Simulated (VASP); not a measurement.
# Density of states of PbF₂

PbF₂ (space group Pnma, No. 62), a = 6.398 Å, b = 3.859 Å and c = 7.641 Å. A PBEsol calculation by VASP (6 × 10 × 5 k-points). The cell was relaxed with PBEsol. Zero is the top of the valence band.

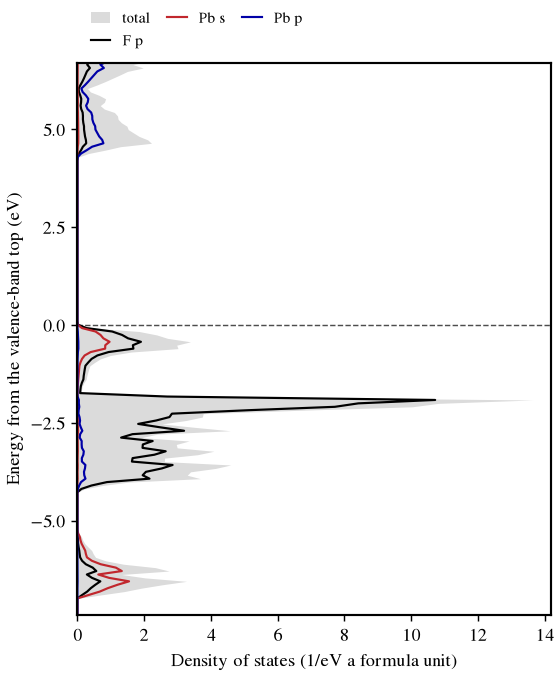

Between 0 and 4.20 eV the mesh has no states: that is the gap. From about −4.2 eV up to zero the filled states follow one another without a break and hold 12 electrons a formula unit; taken together they are mostly F p (about 70 %). Below them, between −6.9 and −5.3 eV, lie states for 2 electrons: mainly Pb s (about 50 %). The run's other 14 electrons a formula unit lie deeper. In the first eV above the gap the states are mainly Pb p (about 35 %). Gaps from PBEsol tend to be too small. Shares are parts of the total, and like the curves by orbital they count only what lies inside spheres round the atoms. No spin–orbit coupling is included, which for Pb changes the states noticeably. PbF₂ is reported in other crystal structures too.

Measured cost: 1.9 min on 8 MPI ranks of Intel Xeon 6975P-C (Granite Rapids), shared host (VASP, SCF and DOS, PBEsol, PbF2, 12 atoms, k-mesh 6×10×5, cutoff 520 eV).
